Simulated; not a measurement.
# Sr7Tl: what a guessed cell relaxes into, part 2 of 3

The task: take a trial cell of Sr7Tl to zero force and stress.

DFT PBE, scalar-relativistic, plane waves, PAW. Earlier steps stand in the parts before.

**3. Rough relaxation on the coarse mesh**

The input, input.yaml:

```yaml
crystal:
  lattice:
    - [7.55884823, 0.0, 0.0]
    - [-3.77942411, 6.54615459, 0.0]
    - [0.0, 0.0, 6.02492752]
  atoms:
    - { symbol: Sr, position: [0.49962774, 0.99925548, 0.0] }
    - { symbol: Sr, position: [0.49962774, 0.50037226, 0.0] }
    - { symbol: Sr, position: [0.00074452, 0.50037226, 0.0] }
    - { symbol: Sr, position: [0.33925226, 0.16962613, 0.5] }
    - { symbol: Sr, position: [0.83037387, 0.16962613, 0.5] }
    - { symbol: Sr, position: [0.83037387, 0.66074774, 0.5] }
    - { symbol: Sr, position: [0.33333333, 0.66666667, 0.5] }
    - { symbol: Tl, position: [0.0, 0.0, 0.0] }
basis:
  ecutwfc: 420
kpoints:
  mp_grid: { grid: [3, 3, 4] }
hamiltonian:
  xc: pbe
scf:
  occupations: { method: gaussian, width: 0.1 }
  lower_state_search: "off"
output:
  forces: true
  stress: true
  eigenvalues: true
relax:
  adjacent_minimum: "off"
  f_tol: 0.04
  max_steps: 70
  cell: { stress_tol: 0.4 }
```

The run is started by

```bash
$ dft run input.yaml --threads 1 --pin off --max-ram 2560MiB --backend cpu --events-out ev --progress --plain --runs-dir out
```

The program printed:

```text
Warning: RAYON_NUM_THREADS=1 ignored (pool sized by the plan → 1); use --threads N
Engine: dft, x86_64-unknown-linux-gnu
Pseudopotentials: kind: paw
Pseudopotential: Sr, paw, valence charge 10, recommended cutoff 420 eV (normal), Sr.paw
Pseudopotential: Tl, paw, valence charge 13, recommended cutoff 420 eV (normal), Tl.paw
Functional definition: PBE
  parameter kappa = 0.804
  parameter beta = 0.06672455060314922
  exchange = pbe_x(kappa = kappa, mu = beta*pi^2/3)
  correlation = pbe_c(beta = beta)
Crystal: 8 atoms, lattice volume = 298.122 Å³
Basis set: ecut = 420 eV, 5817 PW (Γ), exchange–correlation on 108×108×90 points (8 copies of the dense FFT grid, shifted against one another)
Bands: 50, of which v1, the nominal top of the filled ones, is band 42 counted from 1 (41 counted from 0)
Symmetry: 12 space group operations
Space group: P-6m2 (ITA 187), of the structure as read, at distance tolerance 6.7e-5 Å
k-points: 9 of 36 (time reversal used)
Non-local potential: Sr, projectors of the file, l = 0: 3, l = 1: 2, l = 2: 2
Non-local potential: Tl, projectors of the file, l = 0: 2, l = 1: 2, l = 2: 2, l = 3: 1
PAW form: soft (Blöchl's): semilocal exchange-correlation on the pseudo side does not see the compensation charge
PAW one-centre angular grid: Sr, 110 points (default); XC on 64 Gauss nodes
PAW one-centre angular grid: Tl, 590 points (default); XC on 64 Gauss nodes
Initial density: superposition of atomic densities (neutral atoms: chi_scale 0, normalization atom), corrected by the library's trained network
Initial wavefunctions: pseudopotential atomic-orbital guess
Functional: x = pbe(κ = 0.804, μ = 0.2195149727645171), c = pbe(β = 0.06672455060314922)
SCF iter   1: F=—  HF=-36252.417918 eV  |F-HF|=—  |Δ(HF+E_count)|=         —  Δρ=2.23e-3  dr2=5.55e-2  ethr=1.77e-3  ⟨swp⟩=14.6  Hψ=2628  notcnv=0
preconditioner: auto → Kerker (q_TF=auto, 2.205 Å⁻¹)  [metal: Δε(μ)=0.030 eV  Ē_g=5.997 eV  σ=0.100 eV  W_gap=0.17  n_scr=58 (ndim 8)  ℏωp=11.2 eV  f_vac=0.000  D(μ)=9.57/eV (n_scr^D=70)]
SCF iter   2: F=—  HF=-36252.416477 eV  |F-HF|=—  |Δ(HF+E_count)|=   1.44e-3  Δρ=1.38e-3  dr2=2.07e-2  ethr=6.69e-5  ⟨swp⟩=1.7  Hψ=535  notcnv=0
SCF iter   3: F=—  HF=-36252.414633 eV  |F-HF|=—  |Δ(HF+E_count)|=   1.84e-3  Δρ=3.00e-4  dr2=5.49e-4  ethr=2.49e-5  ⟨swp⟩=2.0  Hψ=500  notcnv=0
SCF iter   4: F=—  HF=-36252.414718 eV  |F-HF|=—  |Δ(HF+E_count)|=   8.45e-5  Δρ=7.98e-5  dr2=2.90e-5  ethr=6.62e-7  ⟨swp⟩=2.9  Hψ=828  notcnv=0
SCF iter   5: F=—  HF=-36252.414564 eV  |F-HF|=—  |Δ(HF+E_count)|=   1.54e-4  Δρ=2.52e-5  dr2=3.17e-6  ethr=3.50e-8  ⟨swp⟩=2.6  Hψ=745  notcnv=0
SCF iter   6: F=—  HF=-36252.414564 eV  |F-HF|=—  |Δ(HF+E_count)|=   8.28e-8  Δρ=6.07e-6  dr2=2.63e-7  ethr=3.82e-9  ⟨swp⟩=2.2  Hψ=718  notcnv=0
SCF iter   7: F=-36252.414564 eV  HF=-36252.414564 eV  |F-HF|=3.46e-9  |Δ(HF+E_count)|=   2.21e-8  Δρ=1.84e-6  dr2=1.50e-8  ethr=1.20e-10  ⟨swp⟩=13.4  Hψ=2162  notcnv=0
SCF 1 converged in 7 iterations: F = -36252.414564 eV  dr2 = 1.50e-8
relax step   1: F+E_penalty+E_count = -36252.41456374 eV  Δ(F+E_penalty+E_count) = +0.000e0 eV  max|allowed force component| = 7.181e-1 eV/Å  Δτ_max = 0.0000 Å  P = +5.446 GPa  Ω = 298.122 Å³  (7 SCF iters, dr2 threshold 1.00e-7 eV, accepted)
Crystal: 8 atoms, lattice volume = 340.503 Å³
Basis set: ecut = 420 eV, 6651 PW (Γ), exchange–correlation on 108×108×90 points (8 copies of the dense FFT grid, shifted against one another)
Initial density: handed on by an earlier stage of this run
Initial wavefunctions: those handed on with the density
iter 1 solved again at ethr=1.23e-3 eV; its pass at ethr=3.10e-3 eV (dr2=1.02e0 eV) is discarded
SCF iter   1: F=—  HF=-36253.696549 eV  |F-HF|=—  |Δ(HF+E_count)|=         —  Δρ=6.24e-3  dr2=1.02e0  ethr=1.23e-3  ⟨swp⟩=1.0  Hψ=2479  notcnv=0
preconditioner: auto → Kerker (q_TF=auto, 2.156 Å⁻¹)  [metal: Δε(μ)=0.010 eV  Ē_g=2.553 eV  σ=0.100 eV  W_gap=0.05  n_scr=58 (ndim 8)  ℏωp=8.3 eV  f_vac=0.000  D(μ)=11.29/eV (n_scr^D=82)]
SCF iter   2: F=—  HF=-36253.572910 eV  |F-HF|=—  |Δ(HF+E_count)|=   1.24e-1  Δρ=3.89e-3  dr2=4.15e-1  ethr=1.23e-3  ⟨swp⟩=1.0  Hψ=450  notcnv=0
SCF iter   3: F=—  HF=-36253.500300 eV  |F-HF|=—  |Δ(HF+E_count)|=   7.26e-2  Δρ=5.97e-4  dr2=4.08e-3  ethr=5.00e-4  ⟨swp⟩=3.0  Hψ=686  notcnv=0  defer=5
SCF iter   4: F=—  HF=-36253.500726 eV  |F-HF|=—  |Δ(HF+E_count)|=   4.26e-4  Δρ=2.59e-4  dr2=6.49e-4  ethr=4.91e-6  ⟨swp⟩=2.4  Hψ=688  notcnv=0  defer=5
SCF iter   5: F=—  HF=-36253.500471 eV  |F-HF|=—  |Δ(HF+E_count)|=   2.55e-4  Δρ=6.46e-5  dr2=4.05e-5  ethr=7.82e-7  ⟨swp⟩=2.0  Hψ=528  notcnv=0  defer=5
SCF iter   6: F=—  HF=-36253.500468 eV  |F-HF|=—  |Δ(HF+E_count)|=   3.22e-6  Δρ=1.95e-5  dr2=3.10e-6  ethr=4.88e-8  ⟨swp⟩=2.6  Hψ=791  notcnv=0  defer=5
SCF iter   7: F=-36253.500467 eV  HF=-36253.500467 eV  |F-HF|=8.18e-8  |Δ(HF+E_count)|=   5.76e-7  Δρ=4.33e-6  dr2=1.65e-7  ethr=9.64e-10  ⟨swp⟩=12.7  Hψ=2244  notcnv=0
SCF 2 converged in 7 iterations: F = -36253.500467 eV  dr2 = 1.65e-7
relax step   2: F+E_penalty+E_count = -36253.50046713 eV  Δ(F+E_penalty+E_count) = -1.086e0 eV  max|allowed force component| = 9.406e-2 eV/Å  Δτ_max = 0.1250 Å  P = +2.255 GPa  Ω = 340.503 Å³  energy of the carried Pulay correction = -1.832e-3 eV  (7 SCF iters, dr2 threshold 8.00e-7 eV, accepted)
Crystal: 8 atoms, lattice volume = 382.734 Å³
Basis set: ecut = 420 eV, 7479 PW (Γ), exchange–correlation on 108×108×90 points (8 copies of the dense FFT grid, shifted against one another)
iter 1 solved again at ethr=2.27e-4 eV; its pass at ethr=3.10e-3 eV (dr2=1.88e-1 eV) is discarded
SCF iter   1: F=—  HF=-36253.867532 eV  |F-HF|=—  |Δ(HF+E_count)|=         —  Δρ=3.21e-3  dr2=1.95e-1  ethr=2.27e-4  ⟨swp⟩=1.1  Hψ=2137  notcnv=0
preconditioner: auto → Kerker (q_TF=auto, 2.115 Å⁻¹)  [metal: Δε(μ)=0.016 eV  Ē_g=2.460 eV  σ=0.100 eV  W_gap=0.09  n_scr=58 (ndim 8)  ℏωp=7.8 eV  f_vac=0.000  D(μ)=10.90/eV (n_scr^D=70)]
SCF iter   2: F=—  HF=-36253.840190 eV  |F-HF|=—  |Δ(HF+E_count)|=   2.73e-2  Δρ=1.89e-3  dr2=6.32e-2  ethr=2.27e-4  ⟨swp⟩=2.0  Hψ=482  notcnv=0
SCF iter   3: F=—  HF=-36253.830704 eV  |F-HF|=—  |Δ(HF+E_count)|=   9.49e-3  Δρ=3.49e-4  dr2=9.07e-4  ethr=7.62e-5  ⟨swp⟩=2.1  Hψ=576  notcnv=0
SCF iter   4: F=—  HF=-36253.830980 eV  |F-HF|=—  |Δ(HF+E_count)|=   2.76e-4  Δρ=1.31e-4  dr2=1.42e-4  ethr=1.09e-6  ⟨swp⟩=2.3  Hψ=612  notcnv=0
SCF iter   5: F=—  HF=-36253.830855 eV  |F-HF|=—  |Δ(HF+E_count)|=   1.25e-4  Δρ=3.01e-5  dr2=1.13e-5  ethr=1.71e-7  ⟨swp⟩=2.0  Hψ=507  notcnv=0
SCF iter   6: F=-36253.830853 eV  HF=-36253.830854 eV  |F-HF|=3.48e-7  |Δ(HF+E_count)|=   1.48e-6  Δρ=7.41e-6  dr2=5.63e-7  ethr=9.64e-10  ⟨swp⟩=10.3  Hψ=2656  notcnv=0
SCF 3 converged in 6 iterations: F = -36253.830853 eV  dr2 = 5.63e-7
relax step   3: F+E_penalty+E_count = -36253.83085326 eV  Δ(F+E_penalty+E_count) = -3.304e-1 eV  max|allowed force component| = 8.464e-2 eV/Å  Δτ_max = 0.0389 Å  P = +0.388 GPa  Ω = 382.734 Å³  energy of the carried Pulay correction = -3.325e-3 eV  (6 SCF iters, dr2 threshold 8.00e-7 eV, accepted)
Crystal: 8 atoms, lattice volume = 392.707 Å³
Basis set: ecut = 420 eV, 7679 PW (Γ), exchange–correlation on 108×108×90 points (8 copies of the dense FFT grid, shifted against one another)
iter 1 solved again at ethr=2.04e-5 eV; its pass at ethr=3.10e-3 eV (dr2=1.70e-2 eV) is discarded
SCF iter   1: F=—  HF=-36253.850548 eV  |F-HF|=—  |Δ(HF+E_count)|=         —  Δρ=8.03e-4  dr2=2.04e-2  ethr=2.04e-5  ⟨swp⟩=2.9  Hψ=2198  notcnv=0
preconditioner: auto → Kerker (q_TF=auto, 2.106 Å⁻¹)  [metal: Δε(μ)=0.033 eV  Ē_g=2.411 eV  σ=0.100 eV  W_gap=0.19  n_scr=70 (ndim 8)  ℏωp=7.7 eV  f_vac=0.000  D(μ)=10.03/eV (n_scr^D=70)]
SCF iter   2: F=—  HF=-36253.848155 eV  |F-HF|=—  |Δ(HF+E_count)|=   2.39e-3  Δρ=4.98e-4  dr2=8.02e-3  ethr=2.04e-5  ⟨swp⟩=1.1  Hψ=453  notcnv=0
SCF iter   3: F=—  HF=-36253.846820 eV  |F-HF|=—  |Δ(HF+E_count)|=   1.34e-3  Δρ=8.89e-5  dr2=1.11e-4  ethr=9.66e-6  ⟨swp⟩=2.1  Hψ=526  notcnv=0
SCF iter   4: F=—  HF=-36253.846689 eV  |F-HF|=—  |Δ(HF+E_count)|=   1.31e-4  Δρ=4.01e-5  dr2=2.14e-5  ethr=1.33e-7  ⟨swp⟩=3.2  Hψ=760  notcnv=0
SCF iter   5: F=—  HF=-36253.846686 eV  |F-HF|=—  |Δ(HF+E_count)|=   3.03e-6  Δρ=1.26e-5  dr2=1.37e-6  ethr=2.58e-8  ⟨swp⟩=2.0  Hψ=533  notcnv=0
SCF iter   6: F=-36253.846686 eV  HF=-36253.846686 eV  |F-HF|=5.67e-8  |Δ(HF+E_count)|=   2.55e-7  Δρ=3.74e-6  dr2=1.10e-7  ethr=5.39e-10  ⟨swp⟩=9.4  Hψ=2157  notcnv=0
SCF 4 converged in 6 iterations: F = -36253.846686 eV  dr2 = 1.10e-7
relax step   4: F+E_penalty+E_count = -36253.84668566 eV  Δ(F+E_penalty+E_count) = -1.583e-2 eV  max|allowed force component| = 7.080e-3 eV/Å  Δτ_max = 0.0186 Å  P = +0.048 GPa  Ω = 392.707 Å³  energy of the carried Pulay correction = -3.640e-3 eV  (6 SCF iters, dr2 threshold 4.48e-7 eV, accepted)
Basis set: ecut = 420 eV, 7679 PW (Γ), exchange–correlation on 120×120×90 points (8 copies of the dense FFT grid, shifted against one another)
Initial wavefunctions: pseudopotential atomic-orbital guess (no wavefunctions were taken with the density)
iter 1 solved again at ethr=2.20e-6 eV; its pass at ethr=3.10e-3 eV (dr2=1.83e-3 eV) is discarded
SCF iter   1: F=—  HF=-36253.851443 eV  |F-HF|=—  |Δ(HF+E_count)|=         —  Δρ=1.11e-4  dr2=6.43e-6  ethr=2.20e-6  ⟨swp⟩=4.1  Hψ=3852  notcnv=0
eigensolver tolerance schedule: the retry pair's looser diagonalisation over-reported the residual by 282.91 of it (diagonalisation noise at 0.25 of the residual, at the tolerance the schedule requests for it); recorded, not acted on — ethr = c·dr2/N_el stays at c = 1.0e-1
preconditioner: auto → Kerker (q_TF=auto, 2.106 Å⁻¹)  [metal: Δε(μ)=0.032 eV  Ē_g=2.399 eV  σ=0.100 eV  W_gap=0.18  n_scr=70 (ndim 8)  ℏωp=7.7 eV  f_vac=0.000  D(μ)=9.85/eV (n_scr^D=70)]
SCF iter   2: F=—  HF=-36253.851031 eV  |F-HF|=—  |Δ(HF+E_count)|=   4.13e-4  Δρ=5.79e-5  dr2=1.64e-6  ethr=7.75e-9  ⟨swp⟩=3.0  Hψ=870  notcnv=0
SCF iter   3: F=—  HF=-36253.851045 eV  |F-HF|=—  |Δ(HF+E_count)|=   1.45e-5  Δρ=4.25e-6  dr2=4.37e-8  ethr=1.98e-9  ⟨swp⟩=2.0  Hψ=828  notcnv=0
SCF iter   4: F=—  HF=-36253.851045 eV  |F-HF|=—  |Δ(HF+E_count)|=   4.60e-8  Δρ=7.51e-7  dr2=8.35e-9  ethr=6.17e-12  ⟨swp⟩=10.8  Hψ=2189  notcnv=0
SCF iter   5: F=-36253.851045 eV  HF=-36253.851045 eV  |F-HF|=7.64e-10  |Δ(HF+E_count)|=  6.33e-10  Δρ=3.18e-7  dr2=1.50e-9  ethr=6.17e-12  ⟨swp⟩=5.0  Hψ=1563  notcnv=0
SCF 5 converged in 5 iterations: F = -36253.851045 eV  dr2 = 1.50e-9
relax step   5: F+E_penalty+E_count = -36253.85104527 eV  Δ(F+E_penalty+E_count) = -4.360e-3 eV  max|allowed force component| = 7.093e-3 eV/Å  Δτ_max = 0.0000 Å  P = +0.059 GPa  Ω = 392.707 Å³  stress off target by 7.17e-2 GPa  SCF on the basis re-selected at this cell (its energy is not comparable with the rows above)  (5 SCF iters)
basis re-selected at this cell: Δ(F+E_penalty+E_count) = -4.360e-3 eV, ΔP = +0.011 GPa vs the last step (what re-selecting the basis moved, of the pressure what is left beyond the Pulay correction that the steps carried, after the strain that the cell walked since its last selection, with what the two solves' SCF thresholds leave and, on support functions, any second-order correction that the steps lacked; it is no measure of the basis error at this ecutwfc). The dense FFT grid was sized anew with the basis: this SCF ran on 60×60×45 points, the steps before it on 54×54×45, so part of this shift can come from that change (see relax.cell in the input reference). This SCF's stress stands 7.17e-2 GPa from its target on what of the cell is left free (relax.cell.stress_tol is 4.00e-1 GPa) and its largest allowed force component is 7.09e-3 eV/Å (relax.f_tol is 4.00e-2 eV/Å): within both
SCF converged after 5 iterations
Free energy (F): -36253.851045 eV
Harris-Foulkes:  -36253.851045 eV  (|F-HF|=7.64e-10)
Internal energy: -36253.801816 eV  (E = F + TS)
E sigma→0 (E₀):  -36253.826431 eV
Entropy (-TS):   -0.049229 eV (-6.154 meV/atom)
Fermi energy:    5.736301 eV
--- Per-component energies (eV) ---
  E_band       = -947.411069
  E_kinetic    = 2027.399449
  E_local      = -6419.380230  (includes V_loc(G=0)·N_el)
  E_nonlocal   = 1736.282257
  E_hartree    = 1762.993285
  E_xc         = -1430.228833
  E_vxc        = -1258.305561  (∫ρ·V_xc dr)
  E_paw        = -29028.271573  (= ΣΔE_a)
  E_vpaw       = -559.393541  (= ΣTr[D̂ρ^β])
  E_aug_tail   = 0.000026  (compensation charges beyond the density's cutoff)
  E_ewald      = -4902.596197
  E_smearing   = -0.049229  (= −TS)
  E_closure    = 0.000000  (closes the sum)
  Σ components = -36253.851045   (vs F -36253.851045, Δ=0.00e0)
--- Forces (eV/Å), atoms counted from 1 ---
  atom   1  Sr     0.00000000     0.00385043     0.00000000
  atom   2  Sr     0.00333457    -0.00192522     0.00000000
  atom   3  Sr    -0.00333457    -0.00192522     0.00000000
  atom   4  Sr    -0.00614290    -0.00354660     0.00000000
  atom   5  Sr     0.00614290    -0.00354660     0.00000000
  atom   6  Sr     0.00000000     0.00709321    -0.00000000
  atom   7  Sr    -0.00000000     0.00000000     0.00000000
  atom   8  Tl     0.00000000    -0.00000000    -0.00000000
  max |Σ_I F_I| component: 4.92e-18 eV/Å
--- Stress (GPa, compression-positive) ---
        0.071656      -0.000000      -0.000000
       -0.000000       0.071656      -0.000000
       -0.000000      -0.000000       0.034682
  P = ⅓ Tr σ = 0.0593 GPa (0.593 kbar)
--- Band table (eV; the first three rows and the last of 9) ---
  k-point 0: bands = ["-30.7323", "-30.7178", "-30.7178", "-30.7122", "-30.7047", "-30.7047", "-30.5308", "-12.8479", "-12.8427", "-12.7950", "-12.7950", "-12.7897", "-12.7578", "-12.7578", "-12.7482", "-12.7482", "-12.7002", "-12.6657", "-12.6657", "-12.6608", "-12.6376", "-12.6376", "-12.6281", "-12.6281", "-12.6278", "-12.5150", "-12.5035", "-12.5035", "-5.3628", "-5.3604", "-5.3604", "-5.3545", "-5.3545", "-0.2481", "2.7166", "4.5567", "4.5567", "4.8328", "5.1069", "5.1578", "5.1578", "5.2853", "5.9405", "6.0698", "6.0698", "6.0922", "6.0922", "6.3333", "6.8293", "7.4638"]
  k-point 1: bands = ["-30.7304", "-30.7172", "-30.7172", "-30.7140", "-30.7054", "-30.7054", "-30.5310", "-12.8499", "-12.8253", "-12.8253", "-12.8249", "-12.7896", "-12.7757", "-12.7757", "-12.7078", "-12.7078", "-12.6899", "-12.6670", "-12.6615", "-12.6615", "-12.6383", "-12.6360", "-12.6360", "-12.6246", "-12.6246", "-12.5265", "-12.5043", "-12.5043", "-5.3625", "-5.3603", "-5.3603", "-5.3551", "-5.3551", "-0.1846", "2.8039", "4.2306", "4.7676", "4.7676", "4.9650", "5.0905", "5.0905", "5.5403", "5.9745", "5.9745", "6.0926", "6.1700", "6.1700", "6.6264", "6.7727", "7.2197"]
  k-point 2: bands = ["-30.7278", "-30.7164", "-30.7164", "-30.7164", "-30.7061", "-30.7061", "-30.5311", "-12.8429", "-12.8389", "-12.8389", "-12.8387", "-12.7964", "-12.7964", "-12.7269", "-12.7182", "-12.6688", "-12.6688", "-12.6687", "-12.6628", "-12.6628", "-12.6597", "-12.6399", "-12.6399", "-12.6229", "-12.6229", "-12.5331", "-12.5050", "-12.5050", "-5.3622", "-5.3601", "-5.3601", "-5.3557", "-5.3557", "-0.1177", "2.9382", "3.7982", "4.8152", "5.0273", "5.0273", "5.1660", "5.1660", "5.6240", "5.6240", "5.6784", "6.1095", "6.2238", "6.2238", "7.0397", "7.0660", "7.1712"]
  k-point 8: bands = ["-30.7242", "-30.7198", "-30.7165", "-30.7115", "-30.7110", "-30.7061", "-30.5313", "-12.8023", "-12.7958", "-12.7918", "-12.7871", "-12.7763", "-12.7656", "-12.7508", "-12.7401", "-12.7376", "-12.7031", "-12.6894", "-12.6709", "-12.6675", "-12.6645", "-12.6422", "-12.6397", "-12.6388", "-12.6360", "-12.5268", "-12.5229", "-12.5183", "-5.3612", "-5.3585", "-5.3585", "-5.3556", "-5.3556", "-0.0405", "3.7540", "3.9370", "3.9560", "4.1173", "4.2060", "5.5758", "5.6673", "5.9398", "6.0030", "6.1245", "6.2747", "6.6356", "6.8434", "6.8698", "6.8865", "6.9018"]
--- Relaxed structure (4 steps of the walk, 4 accepted, 1 SCFs on fresh bases) ---
  F+E_penalty+E_count = -36253.85104527 eV   max|allowed force component| = 7.093e-3 eV/Å   (the final SCF, on the basis selected at the relaxed cell)
  cell:  # Å, volume = 392.7069 Å³
    - [8.29939521865197, -3.1695691670700354e-9, 1.0183756247249303e-26]
    - [-4.149697606581058, 7.187487096984495, -2.3093246754958146e-17]
    - [-2.8949639425432843e-33, -2.1254483980002732e-17, 6.583320321559634]
  atoms:
    - { symbol: Sr, position: [0.49929529006769074, 0.9985905801353815, 1.3367483428609216e-20] }
    - { symbol: Sr, position: [0.4992952900676909, 0.5007047099323092, -6.683741718726158e-21] }
    - { symbol: Sr, position: [0.0014094198646183165, 0.5007047099323091, -6.683741709883443e-21] }
    - { symbol: Sr, position: [0.3232553337614354, 0.16162766688071764, 0.49999999999999994] }
    - { symbol: Sr, position: [0.8383723331192824, 0.16162766688071767, 0.49999999999999994] }
    - { symbol: Sr, position: [0.8383723331192822, 0.6767446662385644, 0.49999999999999994] }
    - { symbol: Sr, position: [0.3333333333333333, 0.6666666666666665, 0.49999999999999994] }
    - { symbol: Tl, position: [1.660188065647305e-17, -2.6285850995452532e-17, 2.517324608753049e-34] }
```

It took 46 s on 1 thread of Intel Xeon at 2.80GHz (Skylake/Cascade Lake), shared host; peak memory 0.62 GiB.

Step by step:

| step | energy from step 1 (eV/cell) | largest force component (eV/Å) | pressure (GPa) | volume (Å³) |
| --- | --- | --- | --- | --- |
| 1 | 0.0000 | 0.7181 | 5.45 | 298.12 |
| 2 | -1.0859 | 0.0941 | 2.26 | 340.50 |
| 3 | -1.4163 | 0.0846 | 0.39 | 382.73 |
| 4 | -1.4321 | 0.0071 | 0.05 | 392.71 |
| 5 | -1.4365 | 0.0071 | 0.06 | 392.71 |

Step 1 is the start. Step 5 repeats the geometry before it on a plane-wave basis chosen anew for that cell, so its energy need not be comparable with the rows above.

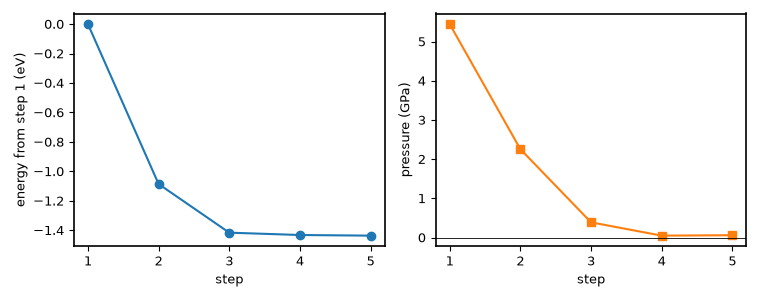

Energy and pressure along the relaxation.

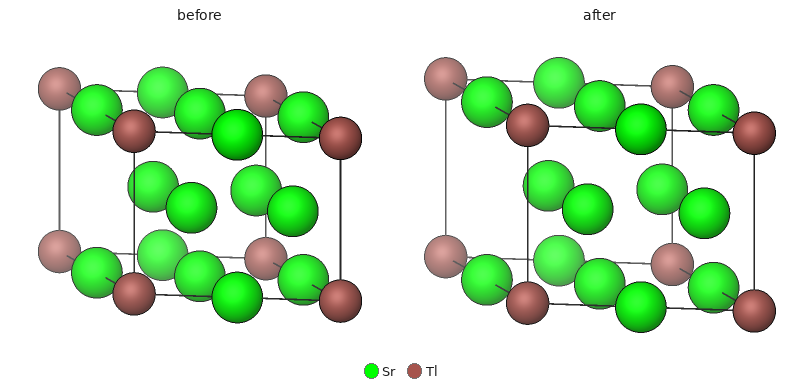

Before and after, at one scale.

|  | before | after | change |
| --- | --- | --- | --- |
| a (Å) | 7.559 | 8.299 | +9.8 % |
| b (Å) | 7.559 | 8.299 | +9.8 % |
| c (Å) | 6.025 | 6.583 | +9.3 % |
| volume (Å³/atom) | 37.27 | 49.09 | +31.7 % |
| shortest distance (Å) | 3.710 | 4.024 | +8.5 % |
| space group (0.01 Å) | P-6m2 | P-6m2 | same |

The run keeps the 12 symmetry operations of the start, so it could not have lowered the symmetry.

[end of part 2 of 3]
